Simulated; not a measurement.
**Geometry relaxation, with input and output: V₂O₅ (part 1 of 2)**

- system: V₂O₅ (14 atoms in the cell)
- method: DFT, PBE, plane-wave PAW, default files, scalar-relativistic, no spin polarisation

The structure derives from an entry of the Crystallography Open Database. It belongs to a series of runs on one base structure; here: ions relaxed at fixed cell. Figures and captions count atoms from 1; the log counts them from 0 in places.

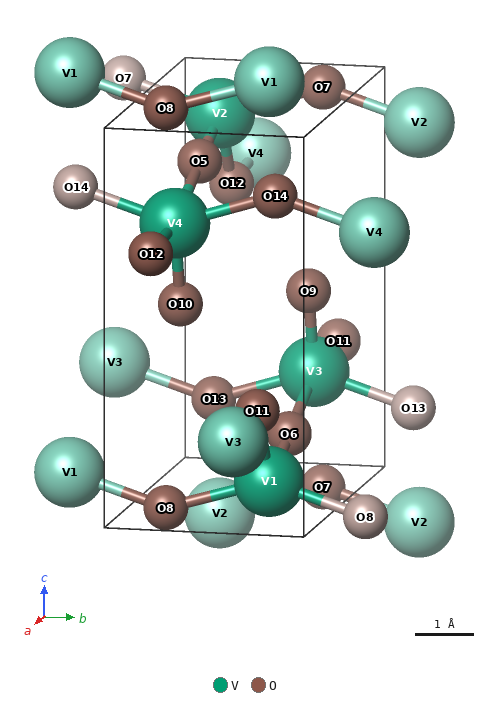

*The structure as given in the input (ball-and-stick view of the cell of the calculation, seen slightly off an axis; neighbours outside the cell are drawn fainter; atoms are numbered from 1 in the order of the input).*

Input file
```yaml
crystal:
  lattice:
    - [6.2846045592, 0.0, 0.0]
    - [0.0, 3.57177, 0.0]
    - [-0.0085690324, 0.0, 7.1139948392]
  atoms:
    - { symbol: V, position: [0.8103, 0.75, 0.0998] }
    - { symbol: V, position: [0.1897, 0.25, 0.9002] }
    - { symbol: V, position: [0.2557, 0.75, 0.2773] }
    - { symbol: V, position: [0.7443, 0.25, 0.7227] }
    - { symbol: O, position: [0.4374, 0.25, 0.8241] }
    - { symbol: O, position: [0.5626, 0.75, 0.1759] }
    - { symbol: O, position: [0.1464, 0.75, 0.9693] }
    - { symbol: O, position: [0.8536, 0.25, 0.0307] }
    - { symbol: O, position: [0.3248, 0.75, 0.4914] }
    - { symbol: O, position: [0.6752, 0.25, 0.5086] }
    - { symbol: O, position: [0.9576, 0.75, 0.3012] }
    - { symbol: O, position: [0.0424, 0.25, 0.6988] }
    - { symbol: O, position: [0.2627, 0.25, 0.1992] }
    - { symbol: O, position: [0.7373, 0.75, 0.8008] }
kpoints:
  mp_grid: { grid: [4, 8, 4] }
scf:
  occupations: { method: fermi_dirac, width: 0.01 }
hamiltonian:
  xc: pbe
  pseudopotentials: { kind: paw }
output:
  forces: true
  stress: true
  populations: true
  efg:
    quadrupole_moments_barn: { V: -0.052, O: -0.02558 }
    contact_densities: true
relax:
  f_tol: 0.02
  max_steps: 60
```

Run as:
```bash
dft run input.yaml --threads 4 --pin off --max-ram 8192MiB --backend cpu --events-out ev --progress --plain --runs-dir out
```

The program's output
```
Warning: output.stress: scf.convergence.dr2_threshold = 1e-7 eV (the SCF's general default) is looser than the 1.4e-9 eV advised for a printed stress (1e-10 eV for each atom of the cell: 14). What an SCF threshold leaves in a stress goes as its square root, and in the free energy as the threshold itself, and one threshold admits the most on a small cell: of the crystals measured, under no hybrid functional and no lock of the moments, on runs that ended without the residual-converged pass, on stresses that held no estimate of that error, the worst erred by over 100 MPa in a component at 1e-7 eV an atom and by under 5 at 1e-10. Every solve of this run answers to scf.convergence.dr2_threshold, and the tensor of one is reported: a single SCF on the reported geometry and on this run's grids (its basis.xc_grid and basis.ecutrho_ratio typed), with scf.convergence.dr2_threshold at 1.4e-9 eV or tighter, prints it and tightens no other solve. Else set scf.convergence.dr2_threshold to 1.4e-9 eV or tighter. The threshold is an SCF's pass mark: one that does not reach it within its budget of iterations ends unconverged, or closes short of it on a stop that the run arms, and scf.convergence.dr2_threshold's page says what that costs each kind of run
Engine: dft, aarch64-unknown-linux-gnu
Pseudopotentials: kind: paw
Pseudopotential: V, paw, valence charge 13, recommended cutoff 420 eV (normal), V.paw
Pseudopotential: O, paw, valence charge 6, recommended cutoff 420 eV (normal), O.paw
Functional definition: PBE
  parameter kappa = 0.804
  parameter beta = 0.06672455060314922
  exchange = pbe_x(kappa = kappa, mu = beta*pi^2/3)
  correlation = pbe_c(beta = beta)
Crystal: 14 atoms, lattice volume = 159.689 Å³
Basis set: ecut = 420 eV, 3085 PW (Γ), exchange–correlation on 90×48×96 points (8 copies of the dense FFT grid, shifted against one another)
Bands: 70, of which v1, the nominal top of the filled ones, is band 56 counted from 1 (55 counted from 0)
Symmetry: 4 space group operations
Space group: P21/m (ITA 11), of the structure as read, at distance tolerance 5.4e-5 Å
k-points: 50 of 128
Non-local potential: V, projectors of the file, l = 0: 3, l = 1: 2, l = 2: 3, l = 3: 1
Non-local potential: O, projectors of the file, l = 0: 2, l = 1: 2, l = 2: 1
PAW form: soft (Blöchl's): semilocal exchange-correlation on the pseudo side does not see the compensation charge
PAW one-centre angular grid: V, 590 points (default); XC on 64 Gauss nodes
PAW one-centre angular grid: O, 110 points (default); XC on 64 Gauss nodes
Initial density: superposition of atomic densities (neutral atoms: chi_scale 0, normalization atom), corrected by the library's trained network
Initial wavefunctions: pseudopotential atomic-orbital guess
Functional: x = pbe(κ = 0.804, μ = 0.2195149727645171), c = pbe(β = 0.06672455060314922)
SCF iter   1: F=—  HF=-17330.798214 eV  |F-HF|=—  |Δ(HF+E_count)|=         —  Δρ=9.33e-3  dr2=1.47e-1  ethr=1.77e-3  ⟨swp⟩=5.2  Hψ=11538  notcnv=0  defer=127
preconditioner: auto → Resta (q_TF=auto, 2.572 Å⁻¹)  ε∞=8.8  [insulator: Δε(μ)=1.648 eV  Ē_g=9.430 eV  σ=0.010 eV  W_gap=1.00  n_scr=42 (ndim 8)  ℏωp=26.3 eV  f_vac=0.109  D(μ)=0.00/eV (n_scr^D=0)  ε∞_Penn≈8.8]
SCF iter   2: F=—  HF=-17330.784697 eV  |F-HF|=—  |Δ(HF+E_count)|=   1.35e-2  Δρ=6.25e-3  dr2=4.30e-2  ethr=1.31e-4  ⟨swp⟩=2.9  Hψ=6286  notcnv=0  defer=379
SCF iter   3: F=—  HF=-17330.781258 eV  |F-HF|=—  |Δ(HF+E_count)|=   3.44e-3  Δρ=3.60e-3  dr2=2.34e-2  ethr=3.84e-5  ⟨swp⟩=2.3  Hψ=5071  notcnv=0  defer=379
SCF iter   4: F=—  HF=-17330.779956 eV  |F-HF|=—  |Δ(HF+E_count)|=   1.30e-3  Δρ=1.85e-3  dr2=6.54e-3  ethr=2.09e-5  ⟨swp⟩=2.1  Hψ=4799  notcnv=0  defer=379
SCF iter   5: F=—  HF=-17330.779256 eV  |F-HF|=—  |Δ(HF+E_count)|=   7.01e-4  Δρ=6.07e-4  dr2=1.10e-3  ethr=5.84e-6  ⟨swp⟩=2.1  Hψ=5235  notcnv=0  defer=379
SCF iter   6: F=—  HF=-17330.779249 eV  |F-HF|=—  |Δ(HF+E_count)|=   6.43e-6  Δρ=4.82e-4  dr2=4.37e-4  ethr=9.80e-7  ⟨swp⟩=2.0  Hψ=4859  notcnv=0  defer=379
SCF iter   7: F=—  HF=-17330.779240 eV  |F-HF|=—  |Δ(HF+E_count)|=   8.64e-6  Δρ=1.64e-4  dr2=7.33e-5  ethr=3.90e-7  ⟨swp⟩=2.0  Hψ=4275  notcnv=0  defer=379
SCF iter   8: F=—  HF=-17330.779254 eV  |F-HF|=—  |Δ(HF+E_count)|=   1.32e-5  Δρ=8.09e-5  dr2=1.13e-5  ethr=6.55e-8  ⟨swp⟩=2.0  Hψ=4580  notcnv=0  defer=379
SCF iter   9: F=-17330.779258 eV  HF=-17330.779258 eV  |F-HF|=3.16e-7  |Δ(HF+E_count)|=   4.31e-6  Δρ=4.13e-5  dr2=3.64e-6  ethr=8.93e-9  ⟨swp⟩=4.0  Hψ=9923  notcnv=0
SCF 1 converged in 9 iterations: F = -17330.779258 eV  dr2 = 3.64e-6
  greatest PAW one-centre occupation: 1.000 electrons in one spin orbital (limit 2), on the V atom at site 1 (counted from 0), in its partial waves of l = 0
relax step   1: F+E_penalty+E_count = -17330.77925763 eV  Δ(F+E_penalty+E_count) = +0.000e0 eV  max|allowed force component| = 1.185e0 eV/Å  Δτ_max = 0.0000 Å  (9 SCF iters, dr2 threshold 1.00e-5 eV, accepted)
Initial density: handed on by an earlier stage of this run
Initial wavefunctions: those handed on with the density
iter 1 solved again at ethr=4.29e-5 eV; its pass at ethr=3.10e-3 eV (dr2=4.81e-2 eV) is discarded
SCF iter   1: F=—  HF=-17330.833623 eV  |F-HF|=—  |Δ(HF+E_count)|=         —  Δρ=5.09e-3  dr2=4.65e-2  ethr=4.29e-5  ⟨swp⟩=1.3  Hψ=8831  notcnv=0  defer=390
preconditioner: auto → Resta (q_TF=auto, 2.572 Å⁻¹)  ε∞=8.7  [insulator: Δε(μ)=1.551 eV  Ē_g=9.454 eV  σ=0.010 eV  W_gap=1.00  n_scr=42 (ndim 8)  ℏωp=26.3 eV  f_vac=0.108  D(μ)=0.00/eV (n_scr^D=0)  ε∞_Penn≈8.7]
SCF iter   2: F=—  HF=-17330.832054 eV  |F-HF|=—  |Δ(HF+E_count)|=   1.57e-3  Δρ=4.84e-3  dr2=3.73e-2  ethr=4.15e-5  ⟨swp⟩=2.3  Hψ=5063  notcnv=0  defer=390
SCF iter   3: F=—  HF=-17330.828235 eV  |F-HF|=—  |Δ(HF+E_count)|=   3.82e-3  Δρ=1.46e-3  dr2=2.51e-3  ethr=3.33e-5  ⟨swp⟩=2.0  Hψ=5015  notcnv=0  defer=390
SCF iter   4: F=—  HF=-17330.828038 eV  |F-HF|=—  |Δ(HF+E_count)|=   1.97e-4  Δρ=7.05e-4  dr2=3.73e-4  ethr=2.25e-6  ⟨swp⟩=2.0  Hψ=4611  notcnv=0  defer=390
SCF iter   5: F=—  HF=-17330.828025 eV  |F-HF|=—  |Δ(HF+E_count)|=   1.33e-5  Δρ=1.87e-4  dr2=6.31e-5  ethr=7.84e-8  ⟨swp⟩=2.7  Hψ=11728  notcnv=0
SCF iter   6: F=—  HF=-17330.828024 eV  |F-HF|=—  |Δ(HF+E_count)|=   8.42e-7  Δρ=1.17e-4  dr2=2.57e-5  ethr=5.63e-8  ⟨swp⟩=3.0  Hψ=9100  notcnv=0
SCF iter   7: F=-17330.828022 eV  HF=-17330.828023 eV  |F-HF|=1.16e-6  |Δ(HF+E_count)|=   1.61e-6  Δρ=4.74e-5  dr2=4.58e-6  ethr=2.29e-8  ⟨swp⟩=3.0  Hψ=8063  notcnv=0
SCF 2 converged in 7 iterations: F = -17330.828022 eV  dr2 = 4.58e-6
relax step   2: F+E_penalty+E_count = -17330.82802153 eV  Δ(F+E_penalty+E_count) = -4.876e-2 eV  max|allowed force component| = 4.903e-1 eV/Å  Δτ_max = 0.0189 Å  (7 SCF iters, dr2 threshold 8.78e-5 eV, accepted)
SCF iter   1: F=—  HF=-17330.849724 eV  |F-HF|=—  |Δ(HF+E_count)|=         —  Δρ=4.42e-3  dr2=3.76e-2  ethr=3.09e-4  ⟨swp⟩=3.0  Hψ=6495  notcnv=0  defer=395
preconditioner: auto → Resta (q_TF=auto, 2.572 Å⁻¹)  ε∞=8.7  [insulator: Δε(μ)=1.491 eV  Ē_g=9.459 eV  σ=0.010 eV  W_gap=1.00  n_scr=42 (ndim 8)  ℏωp=26.3 eV  f_vac=0.107  D(μ)=0.00/eV (n_scr^D=0)  ε∞_Penn≈8.7]
SCF iter   2: F=—  HF=-17330.848380 eV  |F-HF|=—  |Δ(HF+E_count)|=   1.34e-3  Δρ=4.05e-3  dr2=2.59e-2  ethr=3.36e-5  ⟨swp⟩=2.4  Hψ=5840  notcnv=0  defer=405
SCF iter   3: F=—  HF=-17330.845622 eV  |F-HF|=—  |Δ(HF+E_count)|=   2.76e-3  Δρ=1.27e-3  dr2=2.21e-3  ethr=2.32e-5  ⟨swp⟩=2.1  Hψ=4872  notcnv=0  defer=405
SCF iter   4: F=—  HF=-17330.845497 eV  |F-HF|=—  |Δ(HF+E_count)|=   1.25e-4  Δρ=6.47e-4  dr2=4.51e-4  ethr=1.97e-6  ⟨swp⟩=2.0  Hψ=4880  notcnv=0  defer=405
SCF iter   5: F=—  HF=-17330.845455 eV  |F-HF|=—  |Δ(HF+E_count)|=   4.21e-5  Δρ=2.34e-4  dr2=1.10e-4  ethr=4.03e-7  ⟨swp⟩=2.0  Hψ=4591  notcnv=0  defer=405
SCF iter   6: F=—  HF=-17330.845448 eV  |F-HF|=—  |Δ(HF+E_count)|=   6.94e-6  Δρ=1.22e-4  dr2=2.42e-5  ethr=9.83e-8  ⟨swp⟩=2.0  Hψ=4479  notcnv=0  defer=405
SCF iter   7: F=-17330.845448 eV  HF=-17330.845448 eV  |F-HF|=2.00e-7  |Δ(HF+E_count)|=   1.94e-7  Δρ=6.04e-5  dr2=5.72e-6  ethr=1.34e-8  ⟨swp⟩=3.1  Hψ=9134  notcnv=0
SCF 3 converged in 7 iterations: F = -17330.845448 eV  dr2 = 5.72e-6
relax step   3: F+E_penalty+E_count = -17330.84544784 eV  Δ(F+E_penalty+E_count) = -1.743e-2 eV  max|allowed force component| = 1.185e-1 eV/Å  Δτ_max = 0.0130 Å  (7 SCF iters, dr2 threshold 1.50e-5 eV, accepted)
SCF iter   1: F=—  HF=-17330.847913 eV  |F-HF|=—  |Δ(HF+E_count)|=         —  Δρ=9.84e-4  dr2=1.53e-3  ethr=5.93e-5  ⟨swp⟩=2.2  Hψ=5198  notcnv=0  defer=406
preconditioner: auto → Resta (q_TF=auto, 2.572 Å⁻¹)  ε∞=8.7  [insulator: Δε(μ)=1.480 eV  Ē_g=9.453 eV  σ=0.010 eV  W_gap=1.00  n_scr=42 (ndim 8)  ℏωp=26.3 eV  f_vac=0.108  D(μ)=0.00/eV (n_scr^D=0)  ε∞_Penn≈8.7]
SCF iter   2: F=—  HF=-17330.847879 eV  |F-HF|=—  |Δ(HF+E_count)|=   3.39e-5  Δρ=8.95e-4  dr2=1.29e-3  ethr=1.37e-6  ⟨swp⟩=2.2  Hψ=5743  notcnv=0  defer=406
SCF iter   3: F=—  HF=-17330.847753 eV  |F-HF|=—  |Δ(HF+E_count)|=   1.26e-4  Δρ=3.98e-4  dr2=2.09e-4  ethr=1.15e-6  ⟨swp⟩=2.0  Hψ=4890  notcnv=0  defer=406
SCF iter   4: F=—  HF=-17330.847793 eV  |F-HF|=—  |Δ(HF+E_count)|=   3.97e-5  Δρ=2.15e-4  dr2=7.43e-5  ethr=1.86e-7  ⟨swp⟩=2.0  Hψ=4576  notcnv=0  defer=406
SCF iter   5: F=—  HF=-17330.847783 eV  |F-HF|=—  |Δ(HF+E_count)|=   9.67e-6  Δρ=6.79e-5  dr2=7.64e-6  ethr=6.63e-8  ⟨swp⟩=2.0  Hψ=4560  notcnv=0  defer=406
SCF iter   6: F=—  HF=-17330.847783 eV  |F-HF|=—  |Δ(HF+E_count)|=   2.78e-8  Δρ=4.30e-5  dr2=2.27e-6  ethr=6.82e-9  ⟨swp⟩=2.0  Hψ=4458  notcnv=0  defer=406
SCF iter   7: F=-17330.847784 eV  HF=-17330.847784 eV  |F-HF|=7.36e-8  |Δ(HF+E_count)|=   3.53e-7  Δρ=1.96e-5  dr2=5.92e-7  ethr=7.83e-10  ⟨swp⟩=3.6  Hψ=9378  notcnv=0
SCF 4 converged in 7 iterations: F = -17330.847784 eV  dr2 = 5.92e-7
relax step   4: F+E_penalty+E_count = -17330.84778358 eV  Δ(F+E_penalty+E_count) = -2.336e-3 eV  max|allowed force component| = 7.832e-2 eV/Å  Δτ_max = 0.0071 Å  (7 SCF iters, dr2 threshold 8.77e-7 eV, accepted)
SCF iter   1: F=—  HF=-17330.852769 eV  |F-HF|=—  |Δ(HF+E_count)|=         —  Δρ=3.98e-3  dr2=1.65e-2  ethr=1.48e-4  ⟨swp⟩=3.7  Hψ=7358  notcnv=0  defer=407
preconditioner: auto → Resta (q_TF=auto, 2.572 Å⁻¹)  ε∞=8.7  [insulator: Δε(μ)=1.492 eV  Ē_g=9.462 eV  σ=0.010 eV  W_gap=1.00  n_scr=42 (ndim 8)  ℏωp=26.3 eV  f_vac=0.108  D(μ)=0.00/eV (n_scr^D=0)  ε∞_Penn≈8.7]
SCF iter   2: F=—  HF=-17330.849936 eV  |F-HF|=—  |Δ(HF+E_count)|=   2.83e-3  Δρ=2.16e-3  dr2=4.13e-3  ethr=1.47e-5  ⟨swp⟩=2.0  Hψ=4371  notcnv=0  defer=403
SCF iter   3: F=—  HF=-17330.849420 eV  |F-HF|=—  |Δ(HF+E_count)|=   5.16e-4  Δρ=1.37e-3  dr2=2.90e-3  ethr=3.69e-6  ⟨swp⟩=2.2  Hψ=5061  notcnv=0  defer=403
SCF iter   4: F=—  HF=-17330.849137 eV  |F-HF|=—  |Δ(HF+E_count)|=   2.83e-4  Δρ=7.10e-4  dr2=9.82e-4  ethr=2.59e-6  ⟨swp⟩=2.1  Hψ=4901  notcnv=0  defer=403
SCF iter   5: F=—  HF=-17330.849034 eV  |F-HF|=—  |Δ(HF+E_count)|=   1.02e-4  Δρ=1.70e-4  dr2=3.15e-5  ethr=8.77e-7  ⟨swp⟩=2.0  Hψ=4680  notcnv=0  defer=403
SCF iter   6: F=—  HF=-17330.848933 eV  |F-HF|=—  |Δ(HF+E_count)|=   1.01e-4  Δρ=1.31e-4  dr2=2.92e-5  ethr=2.81e-8  ⟨swp⟩=2.0  Hψ=5369  notcnv=0  defer=403
SCF iter   7: F=—  HF=-17330.848931 eV  |F-HF|=—  |Δ(HF+E_count)|=   2.44e-6  Δρ=5.43e-5  dr2=5.06e-6  ethr=2.60e-8  ⟨swp⟩=2.0  Hψ=4426  notcnv=0  defer=403
SCF iter   8: F=—  HF=-17330.848931 eV  |F-HF|=—  |Δ(HF+E_count)|=   1.16e-7  Δρ=1.94e-5  dr2=6.55e-7  ethr=4.51e-9  ⟨swp⟩=2.1  Hψ=4230  notcnv=0  defer=403
SCF iter   9: F=—  HF=-17330.848931 eV  |F-HF|=—  |Δ(HF+E_count)|=   1.54e-7  Δρ=9.78e-6  dr2=1.81e-7  ethr=5.85e-10  ⟨swp⟩=2.0  Hψ=4597  notcnv=0  defer=403
SCF iter  10: F=-17330.848931 eV  HF=-17330.848931 eV  |F-HF|=6.25e-9  |Δ(HF+E_count)|=   2.85e-8  Δρ=3.57e-6  dr2=3.46e-8  ethr=8.93e-11  ⟨swp⟩=4.0  Hψ=10654  notcnv=0
SCF 5 converged in 10 iterations: F = -17330.848931 eV  dr2 = 3.46e-8
relax step   5: F+E_penalty+E_count = -17330.84893085 eV  Δ(F+E_penalty+E_count) = -1.147e-3 eV  max|allowed force component| = 1.119e-1 eV/Å  Δτ_max = 0.0286 Å  (10 SCF iters, accepted)
SCF iter   1: F=—  HF=-17330.850738 eV  |F-HF|=—  |Δ(HF+E_count)|=         —  Δρ=1.61e-3  dr2=3.16e-3  ethr=3.15e-5  ⟨swp⟩=2.3  Hψ=6771  notcnv=0  defer=404
preconditioner: auto → Resta (q_TF=auto, 2.572 Å⁻¹)  ε∞=8.7  [insulator: Δε(μ)=1.469 eV  Ē_g=9.456 eV  σ=0.010 eV  W_gap=1.00  n_scr=42 (ndim 8)  ℏωp=26.3 eV  f_vac=0.109  D(μ)=0.00/eV (n_scr^D=0)  ε∞_Penn≈8.7]
SCF iter   2: F=—  HF=-17330.850317 eV  |F-HF|=—  |Δ(HF+E_count)|=   4.21e-4  Δρ=9.79e-4  dr2=1.12e-3  ethr=2.82e-6  ⟨swp⟩=2.9  Hψ=5906  notcnv=0  defer=402
SCF iter   3: F=—  HF=-17330.850237 eV  |F-HF|=—  |Δ(HF+E_count)|=   8.01e-5  Δρ=6.44e-4  dr2=6.17e-4  ethr=9.99e-7  ⟨swp⟩=2.0  Hψ=4768  notcnv=0  defer=402
SCF iter   4: F=—  HF=-17330.850191 eV  |F-HF|=—  |Δ(HF+E_count)|=   4.59e-5  Δρ=3.30e-4  dr2=1.45e-4  ethr=5.51e-7  ⟨swp⟩=2.0  Hψ=4699  notcnv=0  defer=402
SCF iter   5: F=—  HF=-17330.850176 eV  |F-HF|=—  |Δ(HF+E_count)|=   1.46e-5  Δρ=8.51e-5  dr2=9.49e-6  ethr=1.29e-7  ⟨swp⟩=2.0  Hψ=4534  notcnv=0  defer=402
SCF iter   6: F=—  HF=-17330.850178 eV  |F-HF|=—  |Δ(HF+E_count)|=   1.79e-6  Δρ=6.19e-5  dr2=6.70e-6  ethr=4.89e-9  ⟨swp⟩=4.0  Hψ=10545  notcnv=0
SCF iter   7: F=-17330.850178 eV  HF=-17330.850178 eV  |F-HF|=1.13e-7  |Δ(HF+E_count)|=   9.20e-8  Δρ=2.38e-5  dr2=9.30e-7  ethr=4.89e-9  ⟨swp⟩=3.1  Hψ=9103  notcnv=0
SCF 6 converged in 7 iterations: F = -17330.850178 eV  dr2 = 9.30e-7
relax step   6: F+E_penalty+E_count = -17330.85017773 eV  Δ(F+E_penalty+E_count) = -1.247e-3 eV  max|allowed force component| = 4.565e-2 eV/Å  Δτ_max = 0.0109 Å  (7 SCF iters, dr2 threshold 5.48e-6 eV, accepted)
SCF iter   1: F=—  HF=-17330.850569 eV  |F-HF|=—  |Δ(HF+E_count)|=         —  Δρ=4.06e-4  dr2=1.28e-4  ethr=3.34e-6  ⟨swp⟩=2.0  Hψ=6748  notcnv=0  defer=402
preconditioner: auto → Resta (q_TF=auto, 2.572 Å⁻¹)  ε∞=8.7  [insulator: Δε(μ)=1.474 eV  Ē_g=9.457 eV  σ=0.010 eV  W_gap=1.00  n_scr=42 (ndim 8)  ℏωp=26.3 eV  f_vac=0.109  D(μ)=0.00/eV (n_scr^D=0)  ε∞_Penn≈8.7]
SCF iter   2: F=—  HF=-17330.850552 eV  |F-HF|=—  |Δ(HF+E_count)|=   1.71e-5  Δρ=2.14e-4  dr2=4.01e-5  ethr=1.14e-7  ⟨swp⟩=2.6  Hψ=5774  notcnv=0  defer=402
SCF iter   3: F=—  HF=-17330.850477 eV  |F-HF|=—  |Δ(HF+E_count)|=   7.50e-5  Δρ=1.37e-4  dr2=2.31e-5  ethr=3.58e-8  ⟨swp⟩=2.0  Hψ=4598  notcnv=0  defer=402
SCF iter   4: F=—  HF=-17330.850477 eV  |F-HF|=—  |Δ(HF+E_count)|=   1.45e-7  Δρ=1.04e-4  dr2=1.90e-5  ethr=2.06e-8  ⟨swp⟩=2.0  Hψ=4605  notcnv=0  defer=402
SCF iter   5: F=—  HF=-17330.850475 eV  |F-HF|=—  |Δ(HF+E_count)|=   2.01e-6  Δρ=2.06e-5  dr2=6.76e-7  ethr=1.69e-8  ⟨swp⟩=2.0  Hψ=4470  notcnv=0  defer=402
SCF iter   6: F=—  HF=-17330.850475 eV  |F-HF|=—  |Δ(HF+E_count)|=   1.14e-7  Δρ=1.91e-5  dr2=6.53e-7  ethr=6.04e-10  ⟨swp⟩=2.0  Hψ=4574  notcnv=0  defer=402
SCF iter   7: F=—  HF=-17330.850475 eV  |F-HF|=—  |Δ(HF+E_count)|=   2.98e-8  Δρ=8.53e-6  dr2=1.58e-7  ethr=5.83e-10  ⟨swp⟩=2.0  Hψ=4497  notcnv=0  defer=402
SCF iter   8: F=-17330.850475 eV  HF=-17330.850475 eV  |F-HF|=7.38e-9  |Δ(HF+E_count)|=  4.47e-10  Δρ=3.42e-6  dr2=3.17e-8  ethr=8.93e-11  ⟨swp⟩=3.6  Hψ=9148  notcnv=0
SCF 7 converged in 8 iterations: F = -17330.850475 eV  dr2 = 3.17e-8
relax step   7: F+E_penalty+E_count = -17330.85047511 eV  Δ(F+E_penalty+E_count) = -2.974e-4 eV  max|allowed force component| = 3.944e-3 eV/Å  Δτ_max = 0.0041 Å  (8 SCF iters, accepted)
```

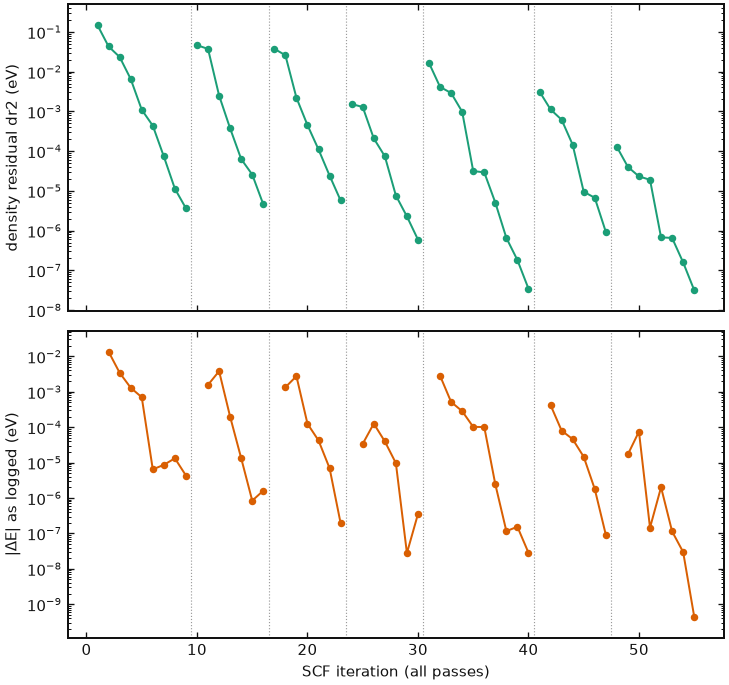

*Convergence of the self-consistent field: density residual dr2 and size of the energy change against the SCF iteration. The dotted lines part the SCF passes of the relaxation: geometry steps, rejected trials and re-solves on a re-selected basis.*

The 7 passes take 7 to 10 iterations each, 55 in all.

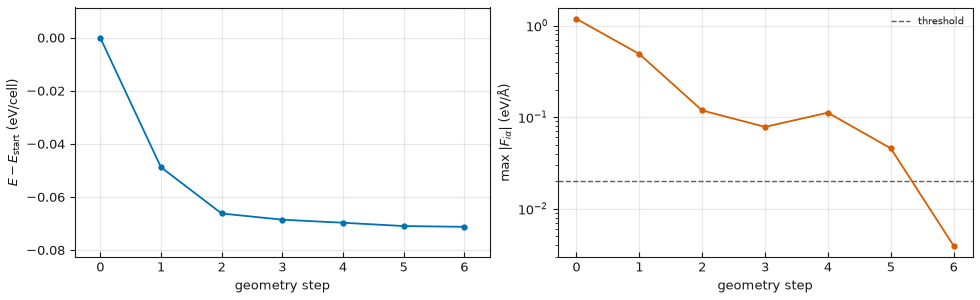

*Progress of the relaxation, step by step (the first geometry is step 0 here and step 1 in the log).*

The run behind this (14 atoms in its input) took 2 min on 4 threads of Arm Neoverse N1, with a peak memory of 0.85 GiB. The host was shared with other jobs. The program was a development build.
